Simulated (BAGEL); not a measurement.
# HBr (hydrogen bromide) at HF/cc-pVTZ (density fitting with cc-pvqz-jkfit)

Aim: the vertical ionisation energy of HBr (hydrogen bromide) at HF/cc-pVTZ (density fitting with cc-pvqz-jkfit), from 2 runs. 

The results are computed with BAGEL 1.2.2.

15 further runs of the same task are left out: 2 that didn't finish, 13 set aside as unsound or not needed.

**Measured values to compare with.**

NIST CCCBDB quotes, for the gas: dipole moment 0.83 D.

The results are compared with them further down.

## 1. The molecule

HBr: 2 atoms, total charge 0, spin state singlet. As SMILES, `Br`. The shape is that of a PBE0-D4/def2-TZVP optimisation.

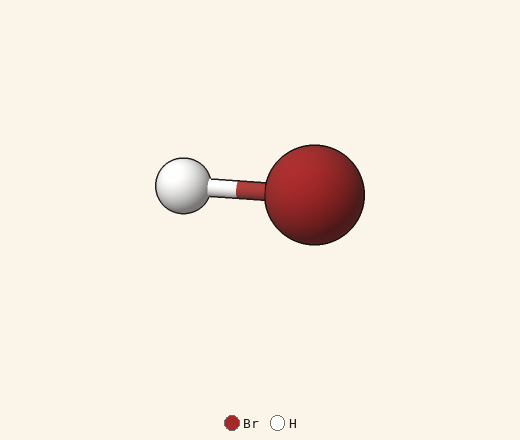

The structure, seen from a chosen angle (bromine red, hydrogen white).

## 2. The energy at HF/cc-pVTZ (density fitting with cc-pvqz-jkfit)

Input file hf.json:

```json
{ "bagel": [

{
  "title": "molecule",
  "basis": "cc-pvtz.json",
  "df_basis": "cc-pvqz-jkfit",
  "angstrom": true,
  "geometry": [
    { "atom": "Br", "xyz": [   -0.603220,    0.217960,   -0.305050 ] },
    { "atom": "H", "xyz": [    0.603220,   -0.217960,    0.305050 ] }
  ]
},
{ "title": "hf" },
{ "title": "print", "file": "orbitals.molden", "orbitals": true }

]}
```

The basis set cc-pVTZ is read from a file made from the Basis Set Exchange's data (not shown).

Run with:

```sh
$ BAGEL_NUM_THREADS=1 BAGEL hf.json > hf.out
```

What it wrote:

```text
* using 1 threads per process

  ===============================================================
  ===============================================================

  *** Geometry ***

  { "atom" : "Br", "xyz" : [     -1.139921,      0.411885,     -0.576461 ] },
  { "atom" : "H", "xyz" : [      1.139921,     -0.411885,      0.576461 ] },

  Number of auxiliary basis functions:      269

  Since a DF basis is specified, we compute 2- and 3-index integrals:
    o Being stored without compression. Storage requirement is 0.007 GB

  Number of basis functions:       57
  Number of electrons      :       36

    * METHOD: MOLECULE                             0.08

  *** RHF ***

  === Nuclear Repulsion ===
    13.0387500075

      * DIIS with orbital gradients will be used.

  === RHF iteration (cc-pvtz.json) ===
      0      -2573.02688718          0.00980958           0.02
      1      -2573.04534248          0.00366588           0.02
      2      -2573.04792503          0.00120030           0.02
      3      -2573.04829277          0.00019445           0.02
      4      -2573.04830539          0.00003290           0.02
      5      -2573.04830586          0.00000671           0.02
      6      -2573.04830587          0.00000202           0.02
      7      -2573.04830587          0.00000037           0.02
      8      -2573.04830587          0.00000007           0.02
      9      -2573.04830587          0.00000001           0.02
    * SCF iteration converged.

    * Permanent dipole moment:
           (   -0.339736,     0.122756,    -0.171805) a.u.

    * METHOD: HF                                   0.31

    * METHOD: PRINT                                0.01

  ===============================================================
```

It took 0.79 s on 1 thread of Arm Neoverse V2, shared host; peak memory 0.083 GiB.

## 3. The doublet cation

Input file hf.json:

```json
{ "bagel": [

{
  "title": "molecule",
  "basis": "cc-pvtz.json",
  "df_basis": "cc-pvqz-jkfit",
  "angstrom": true,
  "geometry": [
    { "atom": "Br", "xyz": [      -0.603220,       0.217960,      -0.305050 ] },
    { "atom": "H", "xyz": [       0.603220,      -0.217960,       0.305050 ] }
  ]
},

{
  "title": "uhf",
  "charge": 1,
  "nopen": 1
},

{
  "title": "print",
  "file": "orbitals.molden",
  "orbitals": true
}

]}
```

The basis set cc-pVTZ is read from a file made from the Basis Set Exchange's data (not shown).

Run with:

```sh
$ BAGEL_NUM_THREADS=1 BAGEL hf.json > hf.out
```

What it wrote:

```text
* using 1 threads per process

  ===============================================================
  ===============================================================

  *** Geometry ***

  { "atom" : "Br", "xyz" : [     -1.139921,      0.411885,     -0.576461 ] },
  { "atom" : "H", "xyz" : [      1.139921,     -0.411885,      0.576461 ] },

  Number of auxiliary basis functions:      269

  Since a DF basis is specified, we compute 2- and 3-index integrals:
    o Being stored without compression. Storage requirement is 0.007 GB

  Number of basis functions:       57
  Number of electrons      :       36

    * METHOD: MOLECULE                             0.08

  *** Open-shell HF ***

  === Nuclear Repulsion ===
    13.0387500075

      * DIIS with orbital gradients will be used.

  === UHF iteration (cc-pvtz.json) ===
      0      -2572.61954031          0.01873346           0.03
      1      -2572.65343463          0.00445724           0.03
      2      -2572.65571081          0.00156890           0.04
      3      -2572.65605188          0.00051736           0.04
      4      -2572.65609001          0.00008989           0.04
      5      -2572.65609254          0.00002319           0.04
      6      -2572.65609301          0.00000354           0.04
      7      -2572.65609316          0.00000131           0.04
      8      -2572.65609324          0.00000076           0.03
      9      -2572.65609327          0.00000048           0.03
     10      -2572.65609329          0.00000015           0.04
     11      -2572.65609329          0.00000005           0.04
     12      -2572.65609329          0.00000002           0.04
     13      -2572.65609329          0.00000001           0.04
    * SCF iteration converged.

    * S^2 (UHF) is 0.7601

    * Permanent dipole moment:
           (   -0.495837,     0.179160,    -0.250746) a.u.

    * METHOD: UHF                                  0.63

    * METHOD: PRINT                                0.01

  ===============================================================
```

Run time: 0.95 s. Hardware: 1 thread of Arm Neoverse V2, shared host; peak memory 0.14 GiB.

## 4. Outcome

At HF/cc-pVTZ (density fitting with cc-pvqz-jkfit):

| quantity | value |
| --- | --- |
| singlet HBr: total energy | -2573.04831 Eh |
| singlet HBr: dipole moment | 1.02 D |
| singlet HBr: HOMO energy | -11.81 eV |
| singlet HBr: LUMO energy | 2.95 eV |
| singlet HBr: HOMO–LUMO gap | 14.77 eV |
| doublet cation: total energy | -2572.65609 Eh |
| doublet cation: ⟨S²⟩ | 0.760 |
| vertical ionisation energy (to the doublet cation) | 10.673 eV |

Removing an electron at fixed nuclei costs 10.67 eV (1030 kJ/mol). −ε(HOMO) before ionisation, 11.81 eV, is 1.14 eV above this ionisation energy. At HF/cc-pVTZ: The measured dipole moment is 0.83 D (NIST CCCBDB); the computed value is 0.19 D (22 %) too high.
